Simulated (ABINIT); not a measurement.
# A GW chain in ABINIT: TlBr (Pm-3m)

Aim: the G0W0 gap of TlBr (Pm-3m) on PBE, step by step.

Main program and level: ABINIT 10.8.3; PBE and many-body steps on it, plane waves.

### 1. Set-up

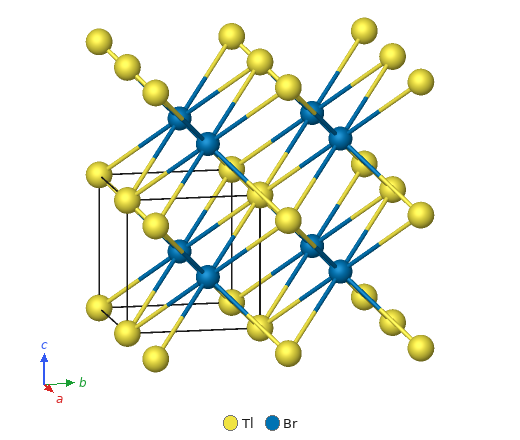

The starting structure, seen slightly off an axis (thallium yellow, bromine blue). 2×2×2 cells are drawn. Some periodic images of atoms are drawn too.

The cell and positions come from the Crystallography Open Database and are kept as given unless a step says otherwise. Spin-orbit coupling is left out unless a step names it.

### 2. Ground state

This step: ABINIT 10.8.3; DFT, PBE, plane waves, norm-conserving pseudopotentials.

The ground-state density comes first.

Input file run.abi:

```
acell 3*1.0 Angstrom
rprim 
  3.980000000000 0.000000000000 0.000000000000
  0.000000000000 3.980000000000 0.000000000000
  0.000000000000 0.000000000000 3.980000000000
ntypat 2
znucl 81 35
natom 2
typat 1 2
xred 
  0.000000000000 0.000000000000 0.000000000000
  0.500000000000 0.500000000000 0.500000000000
pp_dirpath "pseudos"
pseudos "Tl.upf, Br.upf"
ecut 27
ngkpt 6 6 6
nshiftk 1
shiftk 0 0 0
kptopt 1
chksymbreak 0
nband 15
occopt 1
tolvrs 1e-10
nstep 60
prtwf 0
optforces 0
optstress 0
indata_prefix "in"
outdata_prefix "out"
tmpdata_prefix "tmp"
```

On the command line:

```console
> OMP_NUM_THREADS=1 mpirun -n 4 abinit run.abi > log
```

Numbers of over 12 decimals in the logs are rounded to 6 here.

Log:

```text
.Version 10.8.3 of ABINIT. v10.8.2 released Aug 2026.

 Symmetries : space group Pm -3 m (#221); Bravais cP (primitive cubic)
================================================================================
 Values of the parameters that define the memory need of the present run
     intxc =       0    ionmov =       0      iscf =       7    lmnmax =       6
     lnmax =       6     mgfft =      36  mpssoang =       3    mqgrid =    3001
     natom =       2  nloc_mem =       1    nspden =       1   nspinor =       1
    nsppol =       1      nsym =      48    n1xccc =    2501    ntypat =       2
    occopt =       1   xclevel =       2
-    mband =          15        mffmem =           1         mkmem =           5
       mpw =        2884          nfft =       46656          nkpt =          20
================================================================================
  Rough estimation (10% accuracy) of disk space for files :
================================================================================

--------------------------------------------------------------------------------
------------- Echo of variables that govern the present computation ------------
--------------------------------------------------------------------------------
 -outvars: echo values of preprocessed input variables --------
            acell      1.8897261259E+00  1.8897261259E+00  1.8897261259E+00 Bohr

      chksymbreak           0
             ecut      2.70000000E+01 Hartree
-          fftalg         312

              ixc     -101130
              kpt      0.00000000E+00  0.00000000E+00  0.00000000E+00
                       1.66666667E-01  0.00000000E+00  0.00000000E+00
                       3.33333333E-01  0.00000000E+00  0.00000000E+00
                       5.00000000E-01  0.00000000E+00  0.00000000E+00
                       1.66666667E-01  1.66666667E-01  0.00000000E+00
                       3.33333333E-01  1.66666667E-01  0.00000000E+00
                       5.00000000E-01  1.66666667E-01  0.00000000E+00
                       3.33333333E-01  3.33333333E-01  0.00000000E+00
                       5.00000000E-01  3.33333333E-01  0.00000000E+00
   [... 9 further rows ...]
                       5.00000000E-01  5.00000000E-01  3.33333333E-01
                       5.00000000E-01  5.00000000E-01  5.00000000E-01
         kptrlatt        6    0    0      0    6    0      0    0    6
          kptrlen      4.51266599E+01
P           mkmem           5
            natom           2
            nband          15
            ngfft          36      36      36
             nkpt          20
            nstep          60
             nsym          48
           ntypat           2
              occ      2.000000  2.000000  2.000000  2.000000  2.000000  2.000000
                       2.000000  2.000000  2.000000  2.000000  0.000000  0.000000
[...]
optforces           0
        optstress           0
            prtwf           0
            rprim      3.9800000000E+00  0.0000000000E+00  0.0000000000E+00
[...]
spgroup         221

           tolvrs      1.00000000E-10

             xred      0.0000000000E+00  0.0000000000E+00  0.0000000000E+00
[...]
znucl       81.00000   35.00000

================================================================================

 chkinp: Checking input parameters for consistency.

================================================================================
== DATASET  1 ==================================================================
-   mpi_nproc: 4, omp_nthreads: 1 (-1 if OMP is not activated)

--- !DatasetInfo
iteration_state: {dtset: 1, }
dimensions: {natom: 2, nkpt: 20, mband: 15, nsppol: 1, nspinor: 1, nspden: 1, mpw: 2884, }
cutoff_energies: {ecut:  27.0, pawecutdg:  -1.0, }
electrons: {nelect:   2.00000000E+01, charge:   0.00000000E+00, occopt:   1.00000000E+00, tsmear:   1.00000000E-02, }

 Real(R)+Recip(G) space primitive vectors, cartesian coordinates (Bohr,Bohr^-1):
 R(1)=  7.5211100  0.0000000  0.0000000  G(1)=  0.1329591  0.0000000  0.0000000
 R(2)=  0.0000000  7.5211100  0.0000000  G(2)=  0.0000000  0.1329591  0.0000000
 R(3)=  0.0000000  0.0000000  7.5211100  G(3)=  0.0000000  0.0000000  0.1329591
 Unit cell volume ucvol=  4.2544735E+02 bohr^3
 Angles (23,13,12)=  9.00000000E+01  9.00000000E+01  9.00000000E+01 degrees

 getcut: wavevector=  0.0000  0.0000  0.0000  ngfft=  36  36  36
         ecut(hartree)=     27.000   => boxcut(ratio)=   2.04632

--- Pseudopotential description ------------------------------------------------
- Tl Generated using ONCVPSP code by D. R. Hamann
- 81.00000  13.00000  171031                  znucl, zion, pspdat
12 -101130 2 -1 2032                          pspcod,pspxc,lmax,lloc,mmax
     nproj     2     2     2
  pspatm : epsatm=   37.39256818
         --- l  ekb(1:nproj) -->
[...]
pspatm: atomic psp has been read  and splines computed

- Br Generated using ONCVPSP code by D. R. Hamann
- 35.00000   7.00000  171031                  znucl, zion, pspdat
12 -101130 2 -1 1098                          pspcod,pspxc,lmax,lloc,mmax
     nproj     2     2     2
  pspatm : epsatm=   11.64859065
         --- l  ekb(1:nproj) -->
[...]
2    2.589748    0.385882
 pspatm: atomic psp has been read  and splines computed

   9.80823177E+02                                ecore*ucvol(ha*bohr**3)
--------------------------------------------------------------------------------

_setup2: Arith. and geom. avg. npw (full set) are    2849.171    2849.147

================================================================================

--- !BeginCycle
iteration_state: {dtset: 1, }
solver: {iscf: 7, nstep: 60, nline: 4, wfoptalg: 0, }
tolerances: {tolvrs: 1.00E-10, }

     iter   Etot(hartree)      deltaE(h)  residm     vres2
 ETOT  1  -76.456640798000    -7.646E+01 2.805E-01 7.378E+01
 ETOT  2  -76.598366884631    -1.417E-01 1.146E-02 8.675E+00
 ETOT  3  -76.601311766429    -2.945E-03 2.640E-03 2.864E-01
 ETOT  4  -76.601339898130    -2.813E-05 2.942E-03 2.818E-02
 ETOT  5  -76.601342932214    -3.034E-06 1.358E-03 1.153E-03
 ETOT  6  -76.601343338626    -4.064E-07 9.172E-04 7.535E-05
 ETOT  7  -76.601343353383    -1.476E-08 3.044E-04 6.304E-07
 ETOT  8  -76.601343353504    -1.210E-10 1.802E-04 2.865E-08
 ETOT  9  -76.601343353511    -7.191E-12 9.816E-05 3.040E-10
 ETOT 10  -76.601343353511     2.842E-13 7.309E-05 1.803E-12

 At SCF step   10       vres2   =  1.80E-12 < tolvrs=  1.00E-10 =>converged.

--- !ResultsGS
iteration_state: {dtset: 1, }
comment   : Summary of ground state results
lattice_vectors:
- [  7.5211100,   0.0000000,   0.0000000, ]
- [  0.0000000,   7.5211100,   0.0000000, ]
- [  0.0000000,   0.0000000,   7.5211100, ]
lattice_lengths: [   7.52111,    7.52111,    7.52111, ]
lattice_angles: [ 90.000,  90.000,  90.000, ] # degrees, (23, 13, 12)
lattice_volume:   4.2544735E+02
convergence: {deltae:  2.842E-13, res2:  1.803E-12, residm:  7.309E-05, diffor:  0.000E+00, }
etotal    :  -7.66013434E+01
entropy   :   0.00000000E+00
fermie    :   8.04876558E-02
cartesian_stress_tensor: null
pressure_GPa: null
xred      :
- [  0.0000E+00,   0.0000E+00,   0.0000E+00, Tl]
- [  5.0000E-01,   5.0000E-01,   5.0000E-01, Br]
cartesian_forces: null
force_length_stats: {min: null, max: null, mean: null, }

 Integrated electronic density in atomic spheres:
 ------------------------------------------------
 Atom  Sphere_radius  Integrated_density
    1        2.00000          9.44860203
    2        2.00000          4.24963989
================================================================================

 ----iterations are completed or convergence reached----

 Mean square residual over all n,k,spin=   45.575E-08; max=  73.094E-06
 reduced coordinates (array xred) for    2 atoms
       0.000000000000      0.000000000000      0.000000000000
       0.500000000000      0.500000000000      0.500000000000
 rms dE/dt=  0.0000E+00; max dE/dt=  0.0000E+00; dE/dt below (all hartree)
    1       0.000000000000      0.000000000000      0.000000000000
    2       0.000000000000      0.000000000000      0.000000000000

 cartesian coordinates (angstrom) at end:
    1      0.000000     0.000000     0.000000
    2      1.990000     1.990000     1.990000
 length scales=  1.889726125908  1.889726125908  1.889726125908 bohr
              =  1.000000000000  1.000000000000  1.000000000000 angstroms
 prteigrs : about to open file out_EIG
 Fermi (or HOMO) energy (hartree) =   0.08049   Average Vxc (hartree)=  -0.33853
 Eigenvalues (hartree) for nkpt=  20  k points:
 kpt#   1, nband= 15, wtk=  0.00463, kpt=  0.0000  0.0000  0.0000 (reduced coord)
  -0.42420   -0.29061   -0.29061   -0.28411   -0.28411   -0.28411   -0.09038    0.03280
   0.03280    0.03280    0.33848    0.33848    0.34607    0.34607    0.34607
 prteigrs : prtvol=0 or 1, do not print more k-points.

--- !EnergyTerms
iteration_state     : {dtset: 1, }
comment             : Components of total free energy in Hartree
kinetic             :  3.58163120557547E+01
hartree             :  1.40299657605993E+01
xc                  : -2.43624494170998E+01
Ewald energy        : -5.08224982078209E+01
psp_core            :  2.30539263464795E+00
local_psp           : -4.51301396610092E+01
non_local_psp       : -8.43792651858310E+00
total_energy        : -7.66013433535110E+01
total_energy_eV     : -2.08442874095340E+03
band_energy         : -3.69832734949611E+00

== END DATASET(S) ==============================================================
================================================================================

 -outvars: echo values of variables after computation  --------
           etotal     -7.6601343354E+01
            nband          15
             nkpt          20
          spgroup         221
 [... the other variables as echoed above ...]

 Calculation completed.
```

It took 8.5 s on 4 MPI ranks of Arm Neoverse V1, shared host; peak memory 0.28 GiB.

Numbers from this step:

* total energy: -2084.4287 eV
* gap: 1.863 eV
* k of the valence top: 0.5, 0, 0
* k of the conduction bottom: 0.5, 0, 0
* least direct gap: 1.863 eV

The gap is direct, at (0.500, 0.000, 0.000).

### 3. Bands along the symmetry lines

Levels along a band path, at the cheap level, show where the edges lie and whether the meshes to come will hold them.

Input file run.abi:

```
acell 3*1.0 Angstrom
rprim 
  3.980000000000 0.000000000000 0.000000000000
  0.000000000000 3.980000000000 0.000000000000
  0.000000000000 0.000000000000 3.980000000000
ntypat 2
znucl 81 35
natom 2
typat 1 2
xred 
  0.000000000000 0.000000000000 0.000000000000
  0.500000000000 0.500000000000 0.500000000000
pp_dirpath "pseudos"
pseudos "Tl.upf, Br.upf"
ecut 27
iscf -2
irdden 1
kptopt 0
nkpt 50
kpt 
  0.00000000 0.00000000 0.00000000
  0.00000000 0.06250000 0.00000000
  0.00000000 0.12500000 0.00000000
  0.00000000 0.18750000 0.00000000
  0.00000000 0.25000000 0.00000000
  0.00000000 0.31250000 0.00000000
  0.00000000 0.37500000 0.00000000
  0.00000000 0.43750000 0.00000000
  0.00000000 0.50000000 0.00000000
  0.06250000 0.50000000 0.00000000
  0.12500000 0.50000000 0.00000000
  0.18750000 0.50000000 0.00000000
  0.25000000 0.50000000 0.00000000
  0.31250000 0.50000000 0.00000000
  0.37500000 0.50000000 0.00000000
  0.43750000 0.50000000 0.00000000
  0.50000000 0.50000000 0.00000000
  0.43750000 0.43750000 0.00000000
  0.37500000 0.37500000 0.00000000
  0.31250000 0.31250000 0.00000000
  0.25000000 0.25000000 0.00000000
  0.18750000 0.18750000 0.00000000
  0.12500000 0.12500000 0.00000000
  0.06250000 0.06250000 0.00000000
  0.00000000 0.00000000 0.00000000
  0.06250000 0.06250000 0.06250000
  0.12500000 0.12500000 0.12500000
  0.18750000 0.18750000 0.18750000
  0.25000000 0.25000000 0.25000000
  0.31250000 0.31250000 0.31250000
  0.37500000 0.37500000 0.37500000
  0.43750000 0.43750000 0.43750000
  0.50000000 0.50000000 0.50000000
  0.43750000 0.50000000 0.43750000
  0.37500000 0.50000000 0.37500000
  0.31250000 0.50000000 0.31250000
  0.25000000 0.50000000 0.25000000
  0.18750000 0.50000000 0.18750000
  0.12500000 0.50000000 0.12500000
  0.06250000 0.50000000 0.06250000
  0.00000000 0.50000000 0.00000000
  0.50000000 0.50000000 0.50000000
  0.50000000 0.50000000 0.43750000
  0.50000000 0.50000000 0.37500000
  0.50000000 0.50000000 0.31250000
  0.50000000 0.50000000 0.25000000
  0.50000000 0.50000000 0.18750000
  0.50000000 0.50000000 0.12500000
  0.50000000 0.50000000 0.06250000
  0.50000000 0.50000000 0.00000000
istwfk *1
nband 17
nbdbuf 2
tolwfr 1e-08
nstep 40
prtwf 0
prtvol 0
indata_prefix "in"
outdata_prefix "out"
tmpdata_prefix "tmp"
```

Log:

```text
.Version 10.8.3 of ABINIT. v10.8.2 released Aug 2026.

 Symmetries : space group Pm -3 m (#221); Bravais cP (primitive cubic)
[... echo of the input left out ...]
== DATASET  1 ==================================================================
-   mpi_nproc: 4, omp_nthreads: 1 (-1 if OMP is not activated)

--- !DatasetInfo
iteration_state: {dtset: 1, }
dimensions: {natom: 2, nkpt: 50, mband: 17, nsppol: 1, nspinor: 1, nspden: 1, mpw: 2897, }
cutoff_energies: {ecut:  27.0, pawecutdg:  -1.0, }
electrons: {nelect:   2.00000000E+01, charge:   0.00000000E+00, occopt:   1.00000000E+00, tsmear:   1.00000000E-02, }

 Real(R)+Recip(G) space primitive vectors, cartesian coordinates (Bohr,Bohr^-1):
 R(1)=  7.5211100  0.0000000  0.0000000  G(1)=  0.1329591  0.0000000  0.0000000
 R(2)=  0.0000000  7.5211100  0.0000000  G(2)=  0.0000000  0.1329591  0.0000000
 R(3)=  0.0000000  0.0000000  7.5211100  G(3)=  0.0000000  0.0000000  0.1329591
 Unit cell volume ucvol=  4.2544735E+02 bohr^3
 Angles (23,13,12)=  9.00000000E+01  9.00000000E+01  9.00000000E+01 degrees

 getcut: wavevector=  0.0000  0.0000  0.0000  ngfft=  36  36  36
         ecut(hartree)=     27.000   => boxcut(ratio)=   2.04632

--- Pseudopotential description ------------------------------------------------
- Tl Generated using ONCVPSP code by D. R. Hamann
- 81.00000  13.00000  171031                  znucl, zion, pspdat
12 -101130 2 -1 2032                          pspcod,pspxc,lmax,lloc,mmax
     nproj     2     2     2
  pspatm : epsatm=   37.39256818
         --- l  ekb(1:nproj) -->
             0    6.295440    0.907352
             1    4.391343    0.897014
             2   -2.699491   -0.589612
 pspatm: atomic psp has been read  and splines computed

- Br Generated using ONCVPSP code by D. R. Hamann
- 35.00000   7.00000  171031                  znucl, zion, pspdat
12 -101130 2 -1 1098                          pspcod,pspxc,lmax,lloc,mmax
     nproj     2     2     2
  pspatm : epsatm=   11.64859065
         --- l  ekb(1:nproj) -->
[...]
pspatm: atomic psp has been read  and splines computed

--------------------------------------------------------------------------------

================================================================================
 prteigrs : about to open file out_EIG
 Non-SCF case, kpt    1 (  0.00000  0.00000  0.00000), residuals and eigenvalues=
  9.14E-09  3.42E-09  5.90E-09  3.36E-09  2.97E-09  4.30E-09  8.05E-09  2.50E-09
  3.54E-09  9.97E-09  5.56E-09  7.96E-09  7.90E-09  6.10E-09  6.12E-09  1.12E-05
  1.97E-05
 -4.2420E-01 -2.9061E-01 -2.9061E-01 -2.8411E-01 -2.8411E-01 -2.8411E-01
 -9.0381E-02  3.2800E-02  3.2800E-02  3.2800E-02  3.3848E-01  3.3848E-01
  3.4607E-01  3.4607E-01  3.4607E-01  4.9017E-01  5.7558E-01
 Non-SCF case, kpt    2 (  0.00000  0.06250  0.00000), residuals and eigenvalues=
[...]
Non-SCF case, kpt    3 (  0.00000  0.12500  0.00000), residuals and eigenvalues=
[...]
1.91E-04
[...]
3.3807E-01  3.4212E-01  3.7835E-01  5.2263E-01  5.6828E-01
[...]
Non-SCF case, kpt   49 (  0.50000  0.50000  0.06250), residuals and eigenvalues=
[...]
3.3502E-01  3.6878E-01  4.7167E-01  4.7167E-01  4.7996E-01
 Non-SCF case, kpt   50 (  0.50000  0.50000  0.00000), residuals and eigenvalues=
[...]
-4.1135E-01 -2.8794E-01 -2.8570E-01 -2.8570E-01 -2.8426E-01 -2.8223E-01
 -5.7283E-02 -2.6986E-02 -2.6986E-02  5.4264E-02  2.5967E-01  2.5967E-01
  3.5189E-01  3.6351E-01  4.6056E-01  4.6717E-01  4.6717E-01

--- !ResultsGS
iteration_state: {dtset: 1, }
comment   : Summary of ground state results
lattice_vectors:
- [  7.5211100,   0.0000000,   0.0000000, ]
- [  0.0000000,   7.5211100,   0.0000000, ]
- [  0.0000000,   0.0000000,   7.5211100, ]
lattice_lengths: [   7.52111,    7.52111,    7.52111, ]
lattice_angles: [ 90.000,  90.000,  90.000, ] # degrees, (23, 13, 12)
lattice_volume:   4.2544735E+02
convergence: {deltae:  0.000E+00, res2:  0.000E+00, residm:  9.984E-09, diffor:  0.000E+00, }
etotal    :  -7.66013434E+01
entropy   :   0.00000000E+00
fermie    :   8.04876558E-02
cartesian_stress_tensor: null
pressure_GPa: null
xred      :
- [  0.0000E+00,   0.0000E+00,   0.0000E+00, Tl]
- [  5.0000E-01,   5.0000E-01,   5.0000E-01, Br]
cartesian_forces: null
force_length_stats: {min: null, max: null, mean: null, }

 Integrated electronic density in atomic spheres:
 ------------------------------------------------
 Atom  Sphere_radius  Integrated_density
[...]
================================================================================

 ----iterations are completed or convergence reached----

 Mean square residual over all n,k,spin=   54.704E-10; max=  99.840E-10
 reduced coordinates (array xred) for    2 atoms
       0.000000000000      0.000000000000      0.000000000000
       0.500000000000      0.500000000000      0.500000000000

 cartesian coordinates (angstrom) at end:
    1      0.000000     0.000000     0.000000
    2      1.990000     1.990000     1.990000
 length scales=  1.889726125908  1.889726125908  1.889726125908 bohr
              =  1.000000000000  1.000000000000  1.000000000000 angstroms
 prteigrs : about to open file out_EIG
 Eigenvalues (hartree) for nkpt=  50  k points:
 kpt#   1, nband= 17, wtk=  1.00000, kpt=  0.0000  0.0000  0.0000 (reduced coord)
[...]
kpt#   2, nband= 17, wtk=  1.00000, kpt=  0.0000  0.0625  0.0000 (reduced coord)
[...]
kpt#   3, nband= 17, wtk=  1.00000, kpt=  0.0000  0.1250  0.0000 (reduced coord)
[...]
kpt#  49, nband= 17, wtk=  1.00000, kpt=  0.5000  0.5000  0.0625 (reduced coord)
[...]
0.47996
 kpt#  50, nband= 17, wtk=  1.00000, kpt=  0.5000  0.5000  0.0000 (reduced coord)
  -0.41135   -0.28794   -0.28570   -0.28570   -0.28426   -0.28223   -0.05728   -0.02699
  -0.02699    0.05426    0.25967    0.25967    0.35189    0.36351    0.46056    0.46717
   0.46717

== END DATASET(S) ==============================================================
================================================================================

 -outvars: echo values of variables after computation  --------
            nband          17
             nkpt          50
          spgroup         221
 [... the other variables as echoed above ...]

 Calculation completed.
```

It took 10 s on 4 MPI ranks; peak memory 0.27 GiB.

This step gave:

```yaml
gap: 1.863 eV
k_of_the_valence_top: 0, 0.5, 0
k_of_the_conduction_bottom: 0, 0.5, 0
least_direct_gap: 1.863 eV
```

The gap is 1.863 eV, as in the run before at this level.

Electronic bands along the path, in eV, zero at the top of the highest filled band:

```csv
point,band 7,band 8,band 9,band 10,band 11,band 12,band 13,band 14
Γ,-4.65,-1.30,-1.30,-1.30,7.02,7.02,7.23,7.23
X,-5.53,-0.80,-0.80,0.00,1.86,5.77,5.77,8.04
M,-3.75,-2.92,-2.92,-0.71,4.88,4.88,7.39,7.70
Γ,-4.65,-1.30,-1.30,-1.30,7.02,7.02,7.23,7.23
R,-2.76,-1.92,-1.92,-1.92,2.15,2.15,2.15,12.81
X,-5.53,-0.80,-0.80,0.00,1.86,5.77,5.77,8.04
jump to R,-2.76,-1.92,-1.92,-1.92,2.15,2.15,2.15,12.81
M,-3.75,-2.92,-2.92,-0.71,4.88,4.88,7.39,7.70
```

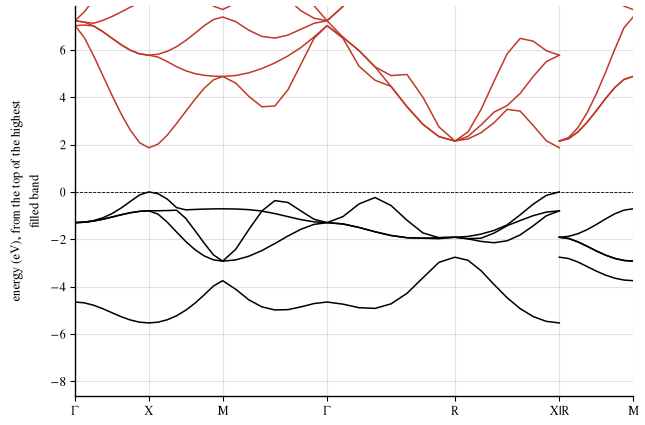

Electronic bands along the path; lines of filled and empty bands in two colours.

(Part 1 of 2 ends here.)

[Paths, hosts, dates, memory and timing lines, banners, echoed tables and standing remarks are left out of the program output.]

[Logs are printed without paths, hosts, clocks, repeated set-up lines and the standing remarks that a program may print on its own settings, such as how far it seeks lower states.]

[Runs of the session that timed out or met a known fault of the program may be left out.]

[Hosts, paths, dates, database ids (printed as entryN), source tags and the programs' standing remarks are cut or masked in the printed files.]

[G0W0 gaps are taken among the corrected bands and points alone; a level outside them can change the order at an edge.]

[Where the unnamed code stands beside ABINIT at settings called matched, ABINIT's density can come from a denser mesh and the files from another edition; pairs whose starting gaps differed by over 0.03 eV were left out, so agreement reads better than it is.]
